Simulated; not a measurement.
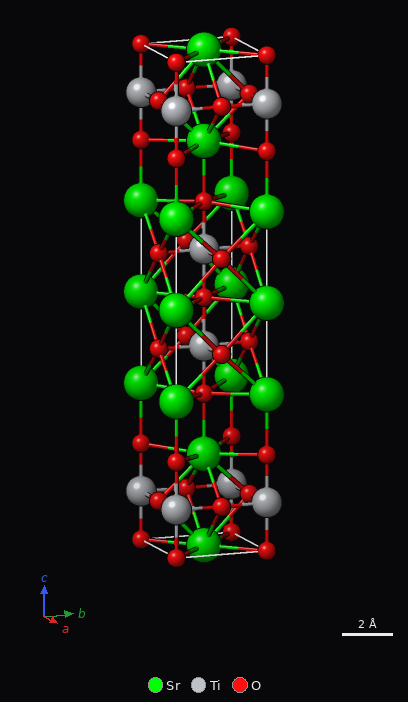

Fig. 1: The starting structure (ball-and-stick view of the cell 2 times as large as that of the calculation, set on its symmetry axes, seen slightly off an axis).

# Geometry relaxation of Sr3Ti2O7 (part 1 of 2)

System: Sr3Ti2O7 (12 atoms in the cell).
Method: DFT PBE, scalar-relativistic, plane waves, PAW, no spin polarisation.

The structure derives from an entry of the Crystallography Open Database.

**The program's output**
```
basis.fft_grid_basis auto: the FFT boxes are laid along the combinations [[1, 0, 1], [0, 1, 1], [0, 0, 1]] of the cell's own vectors, 3.929, 3.929 and 10.610 Å long. The dense box has 27×27×72 points. Along the cell's own vectors, as sized, it would have 72×72×72, 7.11 times as many. Of the 16 symmetry operations that the crystal satisfies within crystal.symmetry.tolerance (time reversal apart; of a slab, those that keep its plane) the dense box along the cell's own vectors carries 16, and the one as laid loses 12 of those. basis.fft_grid_basis: typed keeps the cell's own vectors: state it where this run's energies or levels are differenced outside the engine with another run's, or held beside a run that keeps those vectors.
Engine: dft, x86_64-unknown-linux-gnu
Pseudopotentials: kind: paw
Pseudopotential: Sr, paw, valence charge 10, recommended cutoff 420 eV (normal), Sr.paw
Pseudopotential: Ti, paw, valence charge 12, recommended cutoff 420 eV (normal), Ti.paw
Pseudopotential: O, paw, valence charge 6, recommended cutoff 420 eV (normal), O.paw
Functional definition: PBE
  parameter kappa = 0.804
  parameter beta = 0.06672455060314922
  exchange = pbe_x(kappa = kappa, mu = beta*pi^2/3)
  correlation = pbe_c(beta = beta)
Crystal: 12 atoms, lattice volume = 158.071 Å³
Basis set: ecut = 420 eV, 3079 PW (Γ), FFT grids on a1+a3, a2+a3, a3, exchange–correlation on 54×54×144 points (8 copies of the dense FFT grid, shifted against one another)
Bands: 60, of which v1, the nominal top of the filled ones, is band 48 counted from 1 (47 counted from 0)
Symmetry: 16 space group operations
Space group: I4/mmm (ITA 139), of the structure as read, at distance tolerance 5.4e-5 Å
k-points: 102 of 1000
Non-local potential: Sr, projectors of the file, l = 0: 3, l = 1: 2, l = 2: 2
Non-local potential: Ti, projectors of the file, l = 0: 3, l = 1: 2, l = 2: 3, l = 3: 1
Non-local potential: O, projectors of the file, l = 0: 2, l = 1: 2, l = 2: 1
PAW form: soft (Blöchl's): semilocal exchange-correlation on the pseudo side does not see the compensation charge
PAW one-centre angular grid: Sr, 110 points (default); XC on 64 Gauss nodes
PAW one-centre angular grid: Ti, 590 points (default); XC on 64 Gauss nodes
PAW one-centre angular grid: O, 110 points (default); XC on 64 Gauss nodes
Initial density: superposition of atomic densities (neutral atoms: chi_scale 0, normalization atom), corrected by the library's trained network
Initial wavefunctions: pseudopotential atomic-orbital guess
Functional: x = pbe(κ = 0.804, μ = 0.2195149727645171), c = pbe(β = 0.06672455060314922)
SCF iter   1: F=—  HF=-19623.852536 eV  |F-HF|=—  |Δ(HF+E_count)|=         —  Δρ=1.75e-3  dr2=4.41e-3  ethr=1.77e-3  ⟨swp⟩=8.7  Hψ=29395  notcnv=0  defer=10
preconditioner: auto → Resta (q_TF=auto, 2.511 Å⁻¹)  ε∞=5.1  [insulator: Δε(μ)=1.911 eV  Ē_g=12.587 eV  σ=0.020 eV  W_gap=1.00  n_scr=44 (ndim 8)  ℏωp=25.4 eV  f_vac=0.016  D(μ)=0.00/eV (n_scr^D=0)  ε∞_Penn≈5.1]
SCF iter   2: F=—  HF=-19623.854215 eV  |F-HF|=—  |Δ(HF+E_count)|=   1.68e-3  Δρ=1.01e-3  dr2=1.14e-3  ethr=4.59e-6  ⟨swp⟩=3.1  Hψ=13681  notcnv=0  defer=592
SCF iter   3: F=—  HF=-19623.854312 eV  |F-HF|=—  |Δ(HF+E_count)|=   9.70e-5  Δρ=5.16e-4  dr2=1.39e-4  ethr=1.19e-6  ⟨swp⟩=2.0  Hψ=8316  notcnv=0  defer=592
SCF iter   4: F=—  HF=-19623.854497 eV  |F-HF|=—  |Δ(HF+E_count)|=   1.85e-4  Δρ=1.93e-4  dr2=3.41e-5  ethr=1.45e-7  ⟨swp⟩=2.0  Hψ=9273  notcnv=0  defer=592
SCF iter   5: F=—  HF=-19623.854273 eV  |F-HF|=—  |Δ(HF+E_count)|=   2.24e-4  Δρ=5.14e-5  dr2=5.86e-6  ethr=3.56e-8  ⟨swp⟩=2.0  Hψ=9490  notcnv=0  defer=592
SCF iter   6: F=—  HF=-19623.854276 eV  |F-HF|=—  |Δ(HF+E_count)|=   2.71e-6  Δρ=3.51e-5  dr2=2.28e-6  ethr=6.11e-9  ⟨swp⟩=2.0  Hψ=8833  notcnv=0  defer=592
SCF iter   7: F=—  HF=-19623.854277 eV  |F-HF|=—  |Δ(HF+E_count)|=   8.05e-7  Δρ=1.07e-5  dr2=2.04e-7  ethr=2.37e-9  ⟨swp⟩=2.0  Hψ=8862  notcnv=0  defer=592
SCF iter   8: F=-19623.854277 eV  HF=-19623.854277 eV  |F-HF|=1.70e-8  |Δ(HF+E_count)|=   2.47e-7  Δρ=5.66e-6  dr2=4.46e-8  ethr=1.04e-10  ⟨swp⟩=12.5  Hψ=29035  notcnv=0
SCF 1 converged in 8 iterations: F = -19623.854277 eV  dr2 = 4.46e-8
  greatest PAW one-centre occupation: 0.999 electrons in one spin orbital (limit 2), on the Ti atom at site 4 (counted from 0), in its partial waves of l = 0
relax step   1: F+E_penalty+E_count = -19623.85427700 eV  Δ(F+E_penalty+E_count) = +0.000e0 eV  max|allowed force component| = 1.215e-2 eV/Å  Δτ_max = 0.0000 Å  P = +0.217 GPa  Ω = 158.071 Å³  (8 SCF iters, dr2 threshold 1.00e-7 eV, accepted)
Crystal: 12 atoms, lattice volume = 158.334 Å³
Basis set: ecut = 420 eV, 3095 PW (Γ), FFT grids on a1+a3, a2+a3, a3, exchange–correlation on 54×54×144 points (8 copies of the dense FFT grid, shifted against one another)
Initial density: handed on by an earlier stage of this run
Initial wavefunctions: those handed on with the density
iter 1 solved again at ethr=2.10e-7 eV; its pass at ethr=3.10e-3 eV (dr2=2.02e-4 eV) is discarded
SCF iter   1: F=—  HF=-19623.853914 eV  |F-HF|=—  |Δ(HF+E_count)|=         —  Δρ=3.24e-4  dr2=2.19e-4  ethr=2.10e-7  ⟨swp⟩=3.1  Hψ=29491  notcnv=0
preconditioner: auto → Resta (q_TF=auto, 2.510 Å⁻¹)  ε∞=5.1  [insulator: Δε(μ)=1.921 eV  Ē_g=12.588 eV  σ=0.020 eV  W_gap=1.00  n_scr=44 (ndim 8)  ℏωp=25.4 eV  f_vac=0.017  D(μ)=0.00/eV (n_scr^D=0)  ε∞_Penn≈5.1]
SCF iter   2: F=—  HF=-19623.853615 eV  |F-HF|=—  |Δ(HF+E_count)|=   2.99e-4  Δρ=1.50e-4  dr2=3.75e-5  ethr=2.10e-7  ⟨swp⟩=2.0  Hψ=8914  notcnv=0
SCF iter   3: F=—  HF=-19623.853607 eV  |F-HF|=—  |Δ(HF+E_count)|=   7.74e-6  Δρ=7.17e-5  dr2=1.08e-5  ethr=3.91e-8  ⟨swp⟩=2.0  Hψ=9070  notcnv=0
SCF iter   4: F=—  HF=-19623.853605 eV  |F-HF|=—  |Δ(HF+E_count)|=   2.28e-6  Δρ=2.09e-5  dr2=6.59e-7  ethr=1.12e-8  ⟨swp⟩=2.0  Hψ=9123  notcnv=0
SCF iter   5: F=—  HF=-19623.853605 eV  |F-HF|=—  |Δ(HF+E_count)|=   4.07e-8  Δρ=1.54e-5  dr2=3.61e-7  ethr=2.73e-10  ⟨swp⟩=8.3  Hψ=28405  notcnv=0
SCF iter   6: F=-19623.853605 eV  HF=-19623.853605 eV  |F-HF|=2.59e-9  |Δ(HF+E_count)|=   4.54e-8  Δρ=4.38e-6  dr2=2.55e-8  ethr=2.73e-10  ⟨swp⟩=5.3  Hψ=21864  notcnv=0
SCF 2 converged in 6 iterations: F = -19623.853605 eV  dr2 = 2.55e-8
relax step   2: F+E_penalty+E_count = -19623.85360473 eV  Δ(F+E_penalty+E_count) = +6.723e-4 eV  max|allowed force component| = 3.039e-2 eV/Å  Δτ_max = 0.0033 Å  P = -0.031 GPa  Ω = 158.334 Å³  energy of the carried Pulay correction = -8.442e-4 eV  (6 SCF iters, dr2 threshold 2.62e-7 eV, accepted)
Crystal: 12 atoms, lattice volume = 158.329 Å³
iter 1 solved again at ethr=1.84e-7 eV; its pass at ethr=3.10e-3 eV (dr2=1.77e-4 eV) is discarded
SCF iter   1: F=—  HF=-19623.854073 eV  |F-HF|=—  |Δ(HF+E_count)|=         —  Δρ=2.54e-4  dr2=2.12e-4  ethr=1.84e-7  ⟨swp⟩=3.9  Hψ=29064  notcnv=0
preconditioner: auto → Resta (q_TF=auto, 2.510 Å⁻¹)  ε∞=5.1  [insulator: Δε(μ)=1.912 eV  Ē_g=12.587 eV  σ=0.020 eV  W_gap=1.00  n_scr=44 (ndim 8)  ℏωp=25.4 eV  f_vac=0.017  D(μ)=0.00/eV (n_scr^D=0)  ε∞_Penn≈5.1]
SCF iter   2: F=—  HF=-19623.854035 eV  |F-HF|=—  |Δ(HF+E_count)|=   3.79e-5  Δρ=1.41e-4  dr2=3.66e-5  ethr=1.84e-7  ⟨swp⟩=2.0  Hψ=9010  notcnv=0
SCF iter   3: F=—  HF=-19623.853768 eV  |F-HF|=—  |Δ(HF+E_count)|=   2.68e-4  Δρ=7.09e-5  dr2=1.40e-5  ethr=3.81e-8  ⟨swp⟩=2.0  Hψ=10098  notcnv=0
SCF iter   4: F=—  HF=-19623.853765 eV  |F-HF|=—  |Δ(HF+E_count)|=   2.96e-6  Δρ=2.32e-5  dr2=9.51e-7  ethr=1.45e-8  ⟨swp⟩=2.0  Hψ=9015  notcnv=0
SCF iter   5: F=—  HF=-19623.853764 eV  |F-HF|=—  |Δ(HF+E_count)|=   8.76e-8  Δρ=1.71e-5  dr2=4.23e-7  ethr=9.90e-10  ⟨swp⟩=2.1  Hψ=9453  notcnv=0
SCF iter   6: F=-19623.853764 eV  HF=-19623.853764 eV  |F-HF|=3.86e-9  |Δ(HF+E_count)|=   7.04e-8  Δρ=3.75e-6  dr2=1.75e-8  ethr=6.01e-11  ⟨swp⟩=5.6  Hψ=27755  notcnv=0
SCF 3 converged in 6 iterations: F = -19623.853764 eV  dr2 = 1.75e-8
relax step   3: F+E_penalty+E_count = -19623.85376438 eV  Δ(F+E_penalty+E_count) = -1.597e-4 eV  max|allowed force component| = 1.221e-2 eV/Å  Δτ_max = 0.0026 Å  P = -0.036 GPa  Ω = 158.329 Å³  energy of the carried Pulay correction = -8.272e-4 eV  (6 SCF iters, dr2 threshold 5.77e-8 eV, accepted)
Crystal: 12 atoms, lattice volume = 158.313 Å³
iter 1 solved again at ethr=5.61e-8 eV; its pass at ethr=3.10e-3 eV (dr2=5.39e-5 eV) is discarded
SCF iter   1: F=—  HF=-19623.854115 eV  |F-HF|=—  |Δ(HF+E_count)|=         —  Δρ=1.03e-4  dr2=5.78e-5  ethr=5.61e-8  ⟨swp⟩=2.4  Hψ=25466  notcnv=0
preconditioner: auto → Resta (q_TF=auto, 2.510 Å⁻¹)  ε∞=5.1  [insulator: Δε(μ)=1.913 eV  Ē_g=12.589 eV  σ=0.020 eV  W_gap=1.00  n_scr=44 (ndim 8)  ℏωp=25.4 eV  f_vac=0.017  D(μ)=0.00/eV (n_scr^D=0)  ε∞_Penn≈5.1]
SCF iter   2: F=—  HF=-19623.853850 eV  |F-HF|=—  |Δ(HF+E_count)|=   2.65e-4  Δρ=5.96e-5  dr2=1.06e-5  ethr=5.61e-8  ⟨swp⟩=2.2  Hψ=9370  notcnv=0
SCF iter   3: F=—  HF=-19623.853845 eV  |F-HF|=—  |Δ(HF+E_count)|=   5.23e-6  Δρ=4.31e-5  dr2=4.85e-6  ethr=1.10e-8  ⟨swp⟩=2.0  Hψ=9407  notcnv=0
SCF iter   4: F=—  HF=-19623.853844 eV  |F-HF|=—  |Δ(HF+E_count)|=   8.39e-7  Δρ=1.15e-5  dr2=2.89e-7  ethr=5.05e-9  ⟨swp⟩=2.0  Hψ=7389  notcnv=0
SCF iter   5: F=—  HF=-19623.853844 eV  |F-HF|=—  |Δ(HF+E_count)|=   2.26e-8  Δρ=7.00e-6  dr2=7.58e-8  ethr=3.01e-10  ⟨swp⟩=2.1  Hψ=8750  notcnv=0
SCF iter   6: F=-19623.853844 eV  HF=-19623.853844 eV  |F-HF|=7.45e-9  |Δ(HF+E_count)|=   1.18e-9  Δρ=3.64e-6  dr2=2.09e-8  ethr=3.61e-11  ⟨swp⟩=7.5  Hψ=24108  notcnv=0
SCF 4 converged in 6 iterations: F = -19623.853844 eV  dr2 = 2.09e-8
relax step   4: F+E_penalty+E_count = -19623.85384401 eV  Δ(F+E_penalty+E_count) = -7.963e-5 eV  max|allowed force component| = 7.839e-3 eV/Å  Δτ_max = 0.0008 Å  P = -0.002 GPa  Ω = 158.313 Å³  energy of the carried Pulay correction = -7.764e-4 eV  (6 SCF iters, dr2 threshold 3.46e-8 eV, accepted)
Crystal: 12 atoms, lattice volume = 158.307 Å³
iter 1 solved again at ethr=2.70e-9 eV; its pass at ethr=3.10e-3 eV (dr2=2.60e-6 eV) is discarded
SCF iter   1: F=—  HF=-19623.854130 eV  |F-HF|=—  |Δ(HF+E_count)|=         —  Δρ=3.55e-5  dr2=2.59e-6  ethr=2.70e-9  ⟨swp⟩=3.3  Hψ=29005  notcnv=0
preconditioner: auto → Resta (q_TF=auto, 2.510 Å⁻¹)  ε∞=5.1  [insulator: Δε(μ)=1.914 eV  Ē_g=12.589 eV  σ=0.020 eV  W_gap=1.00  n_scr=44 (ndim 8)  ℏωp=25.4 eV  f_vac=0.017  D(μ)=0.00/eV (n_scr^D=0)  ε∞_Penn≈5.1]
SCF iter   2: F=—  HF=-19623.853871 eV  |F-HF|=—  |Δ(HF+E_count)|=   2.59e-4  Δρ=1.90e-5  dr2=5.96e-7  ethr=2.70e-9  ⟨swp⟩=2.0  Hψ=11015  notcnv=0
SCF iter   3: F=—  HF=-19623.853871 eV  |F-HF|=—  |Δ(HF+E_count)|=   5.89e-8  Δρ=1.29e-5  dr2=3.12e-7  ethr=6.21e-10  ⟨swp⟩=2.0  Hψ=8369  notcnv=0
SCF iter   4: F=—  HF=-19623.853871 eV  |F-HF|=—  |Δ(HF+E_count)|=   4.75e-8  Δρ=3.03e-6  dr2=1.59e-8  ethr=3.25e-10  ⟨swp⟩=2.0  Hψ=8009  notcnv=0
SCF iter   5: F=-19623.853871 eV  HF=-19623.853871 eV  |F-HF|=9.82e-11  |Δ(HF+E_count)|=  5.89e-10  Δρ=1.34e-6  dr2=2.70e-9  ethr=4.00e-12  ⟨swp⟩=6.7  Hψ=24356  notcnv=0
SCF 5 converged in 5 iterations: F = -19623.853871 eV  dr2 = 2.70e-9
relax step   5: F+E_penalty+E_count = -19623.85387085 eV  Δ(F+E_penalty+E_count) = -2.684e-5 eV  max|allowed force component| = 7.726e-4 eV/Å  Δτ_max = 0.0005 Å  P = -0.002 GPa  Ω = 158.307 Å³  energy of the carried Pulay correction = -7.564e-4 eV  (5 SCF iters, dr2 threshold 3.84e-9 eV, accepted)
Initial wavefunctions: pseudopotential atomic-orbital guess (no wavefunctions were taken with the density)
iter 1 solved again at ethr=1.06e-6 eV; its pass at ethr=3.10e-3 eV (dr2=1.02e-3 eV) is discarded
SCF iter   1: F=—  HF=-19623.854829 eV  |F-HF|=—  |Δ(HF+E_count)|=         —  Δρ=2.32e-5  dr2=1.07e-7  ethr=1.06e-6  ⟨swp⟩=4.0  Hψ=45524  notcnv=0
eigensolver tolerance schedule: the retry pair's looser diagonalisation over-reported the residual by 9558.82 of it (diagonalisation noise at an unbounded share of the residual, at the tolerance the schedule requests for it); recorded, not acted on — ethr = c·dr2/N_el stays at c = 1.0e-1
SCF iter   2: F=—  HF=-19623.854571 eV  |F-HF|=—  |Δ(HF+E_count)|=   2.59e-4  Δρ=1.13e-5  dr2=3.25e-8  ethr=1.11e-10  ⟨swp⟩=4.1  Hψ=17051  notcnv=0
SCF iter   3: F=—  HF=-19623.854572 eV  |F-HF|=—  |Δ(HF+E_count)|=   9.20e-7  Δρ=6.38e-6  dr2=7.37e-9  ethr=3.38e-11  ⟨swp⟩=2.1  Hψ=8242  notcnv=0
SCF iter   4: F=—  HF=-19623.854572 eV  |F-HF|=—  |Δ(HF+E_count)|=   4.14e-7  Δρ=2.04e-6  dr2=3.54e-9  ethr=7.68e-12  ⟨swp⟩=2.0  Hψ=9894  notcnv=0
SCF iter   5: F=—  HF=-19623.854572 eV  |F-HF|=—  |Δ(HF+E_count)|=   1.89e-8  Δρ=4.61e-7  dr2=1.76e-10  ethr=3.69e-12  ⟨swp⟩=2.0  Hψ=8294  notcnv=0
SCF iter   6: F=-19623.854572 eV  HF=-19623.854572 eV  |F-HF|=7.28e-12  |Δ(HF+E_count)|=  5.64e-10  Δρ=1.80e-7  dr2=4.65e-11  ethr=1.00e-12  ⟨swp⟩=5.6  Hψ=21671  notcnv=0
SCF 6 converged in 6 iterations: F = -19623.854572 eV  dr2 = 4.65e-11
relax step   6: F+E_penalty+E_count = -19623.85457196 eV  Δ(F+E_penalty+E_count) = -7.011e-4 eV  max|allowed force component| = 7.727e-4 eV/Å  Δτ_max = 0.0000 Å  P = +0.006 GPa  Ω = 158.307 Å³  stress off target by 7.23e-3 GPa  SCF on the basis re-selected at this cell (its energy is not comparable with the rows above)  (6 SCF iters)
```

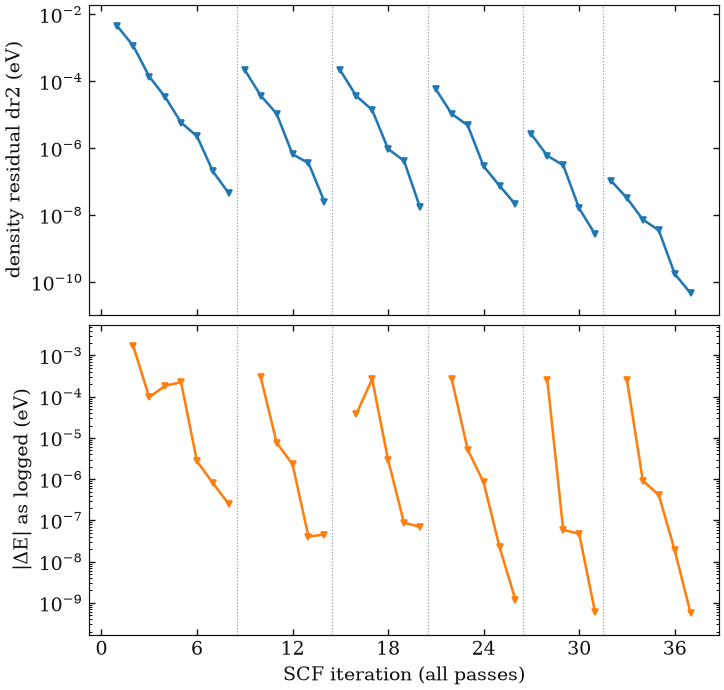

Fig. 2: Convergence of the self-consistent field: density residual dr2 and size of the energy change against the SCF iteration. The dotted lines part the SCF passes of the relaxation: geometry steps, rejected trials and re-solves on a re-selected basis. The 6 passes take 5 to 8 iterations each, 37 in all.

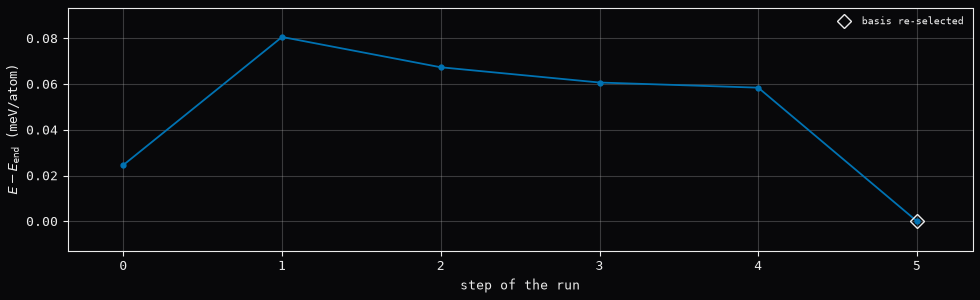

Fig. 3: Progress of the relaxation, step by step (the first geometry is step 0 here and step 1 in the log). The atoms keep their places relative to the cell (all moves are under 0.005 Å). The volume changes by +0.1 %, with a = b 3.929 → 3.933 Å (+0.1 %), c 20.480 → 20.467 Å (−0.1 %). The space group stays I4/mmm (No. 139). The energy rises by next to nothing (0.0 meV per atom) in 4 geometry steps. The largest force component goes from 0.012 to 0.00077 eV/Å. Pressure: 0.22 GPa at the start and 0.01 GPa at the end. A last SCF at the same geometry on a re-selected plane-wave basis shifts the energy by −0.1 meV per atom. (Atoms are counted from 1 in the order of the input.)

```
basis re-selected at this cell: Δ(F+E_penalty+E_count) = -7.011e-4 eV, ΔP = +0.008 GPa vs the last step (what re-selecting the basis moved, of the pressure what is left beyond the Pulay correction that the steps carried, after the strain that the cell walked since its last selection, with what the two solves' SCF thresholds leave and, on support functions, any second-order correction that the steps lacked; it is no measure of the basis error at this ecutwfc). This SCF's stress stands 7.23e-3 GPa from its target on what of the cell is left free (relax.cell.stress_tol is 5.00e-2 GPa) and its largest allowed force component is 7.73e-4 eV/Å (relax.f_tol is 5.00e-3 eV/Å): within both
SCF converged after 6 iterations
Free energy (F): -19623.854572 eV
Harris-Foulkes:  -19623.854572 eV  (|F-HF|=7.28e-12)
Internal energy: -19623.854572 eV  (E = F + TS)
E sigma→0 (E₀):  -19623.854572 eV
Fermi energy:    10.038653 eV
--- Per-component energies (eV) ---
  E_band       = -519.752317
  E_kinetic    = 2514.236071
  E_local      = -6488.432789  (includes V_loc(G=0)·N_el)
  E_nonlocal   = 945.779979
  E_hartree    = 2307.305026
  E_xc         = -1241.228015
  E_vxc        = -1402.177487  (∫ρ·V_xc dr)
  E_paw        = -11279.189098  (= ΣΔE_a)
  E_vpaw       = -703.785367  (= ΣTr[D̂ρ^β])
  E_aug_tail   = 0.017366  (compensation charges beyond the density's cutoff)
  E_ewald      = -6382.343112
  E_smearing   = -0.000000  (= −TS)
  E_closure    = 0.000000  (closes the sum)
  Σ components = -19623.854572   (vs F -19623.854572, Δ=0.00e0)
```

Timing: the PBE cell relaxation behind this (12 atoms in its input) needed 4 min on 4 threads of Intel Xeon at 2.5 GHz (Skylake/Cascade Lake), with a peak memory of 1 GiB. Launch command: `dft run input.yaml --threads 4 --pin off --max-ram 10240MiB --backend cpu --events-out ev --progress --plain --runs-dir out`. The host was shared with other jobs. The program was a development build.
